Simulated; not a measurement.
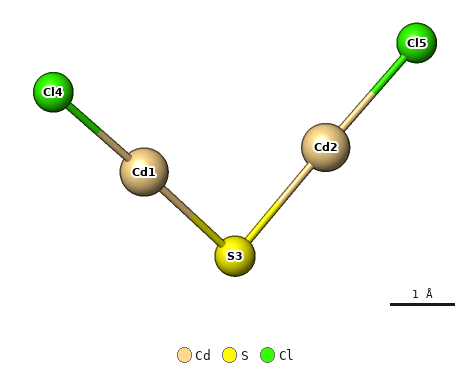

**Figure 1.** The structure as given in the input (ball-and-stick view, seen at a tilt; atoms are numbered from 1 in the order of the input). Sticks mark near contacts. Bond lengths as drawn: Cd–Cl 2.29 Å and Cd–S 2.33 Å.

## Single-point calculation of Cd₂SCl₂

- system: Cd₂SCl₂, multiplicity 3
- method: UKS wPBEh/def2-SVPD

The geometry comes from this level: r2SCAN-D4/def2-SVP. Figures and captions count atoms from 1; the log counts them from 0 in places.

What the program printed
```
Functional definition: wPBEh
  name "wPBEh"
  cite "Heyd, Scuseria & Ernzerhof, J. Chem. Phys. 118, 8207 (2003) doi:10.1063/1.1564060"
  cite "Krukau, Vydrov, Izmaylov & Scuseria, J. Chem. Phys. 125, 224106 (2006) doi:10.1063/1.2404663"
  cite "Heyd & Scuseria, J. Chem. Phys. 120, 7274 (2004) doi:10.1063/1.1668634"
  cite "Ernzerhof & Perdew, J. Chem. Phys. 109, 3313 (1998) doi:10.1063/1.476928"
  cite "Perdew, Burke & Ernzerhof, Phys. Rev. Lett. 77, 3865 (1996) doi:10.1103/PhysRevLett.77.3865"
  parent pbe
  parameter a = 0.25
  parameter omega = 0.11/bohr
  exchange = wpbe_x - a*pbe_x_sr(omega) + a*exact_x_sr(omega)
  correlation = pbe_c
these checks for a lower state are left out or cut short: starts
1403 factors; integrals over basis functions are off by at most 2.8e-4 eV
115 factors; integrals over basis functions are off by at most 3.5e-6 eV
mean field evaluation 1: about -44984.6259 eV, gradient 2.4e1 eV
mean field evaluation 2: about -44969.6930 eV, gradient 5.3e1 eV
mean field evaluation 4: about -44987.9581 eV, gradient 1.7e0 eV
mean field evaluation 8: about -44988.2152 eV, gradient 2.9e-1 eV
mean field evaluation 16: about -44988.2160 eV, gradient 2.0e-3 eV
mean field -44988.21602936 eV, -1653.2864449711 hartree, gradient 2.5e-5 eV, S^2 2.004408; 0 other end points of the search recorded, 0 dependent functions left out
the calculation of the forces begins
reference -44988.21607813 eV, -1653.2864467632 hartree; 46, 44 occupied and 103, 105 virtual orbitals, 1403 factors
Total energy: -44988.21607813 eV, -1653.2864467632 hartree
Atom 0 at     0.679306     0.770142     1.424243 Å, force     0.737446    -0.671105     0.877150 eV/Å
Atom 1 at    -0.871517    -0.241148    -1.505047 Å, force    -0.047299    -1.182340    -0.602436 eV/Å
Atom 2 at    -0.631405     1.712360    -0.256850 Å, force    -1.048652     2.833885    -0.423204 eV/Å
Atom 3 at     1.963324    -0.108611     3.102153 Å, force     0.507910    -0.275691     0.696292 eV/Å
Atom 4 at    -1.139708    -2.132733    -2.764499 Å, force    -0.149405    -0.704749    -0.547802 eV/Å
Dipole moment:    -0.323996     0.881285    -0.132679 e Å
Checks for a lower state left out: starts
```

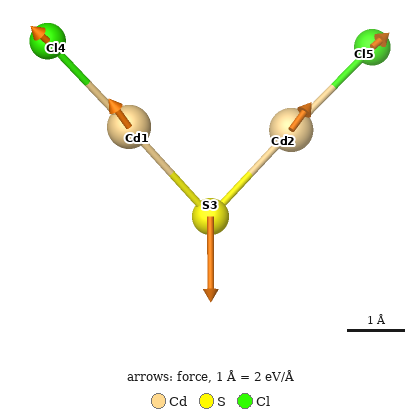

**Figure 2.** Forces on the atoms as orange arrows (ball-and-stick view, seen at a tilt; atoms are numbered from 1 in the order of the input). The largest act on S3 (3.05 eV/Å); Cd1, Cd2 (1.33 eV/Å). The geometry is not a stationary point of this energy.

This output came from the following input.

Input file
```yaml
crystal:
  periodic: [false, false, false]
  atoms:
    - {symbol: Cd, position_ang: [0.679306, 0.770142, 1.424243]}
    - {symbol: Cd, position_ang: [-0.871517, -0.241148, -1.505047]}
    - {symbol: S, position_ang: [-0.631405, 1.712360, -0.256850]}
    - {symbol: Cl, position_ang: [1.963324, -0.108611, 3.102153]}
    - {symbol: Cl, position_ang: [-1.139708, -2.132733, -2.764499]}
basis:
  gaussian: {orbitals: def2-SVPD}
magnetization: {spin_polarized: true, initial_magnetization: 2}
hamiltonian: {xc: {name: wPBEh}}
scf: {omitted_lower_state_checks: [starts]}
output: {forces: true}
```

Command:
```bash
dft run in.yaml --threads 4 --pin off --events-out ev --progress --plain --max-ram 3916MiB
```

Results in brief

```json
{"quantity": "outcome", "value": "converged"}
{"quantity": "total energy", "value": "−44988.2161 eV"}
{"quantity": "⟨S²⟩", "value": "2.004"}
{"quantity": "SCF solution under orbital rotations", "value": "stable"}
{"quantity": "largest force (length of the vector)", "value": "3.051 eV/Å"}
{"quantity": "dipole moment", "value": "4.55 D"}
{"quantity": "hardware", "value": "4 threads of Arm Neoverse V1, 23 GiB of memory available, shared host"}
{"quantity": "wall time", "value": "13 s (CPU time 44 s)"}
{"quantity": "peak memory", "value": "0.74 GiB"}
```
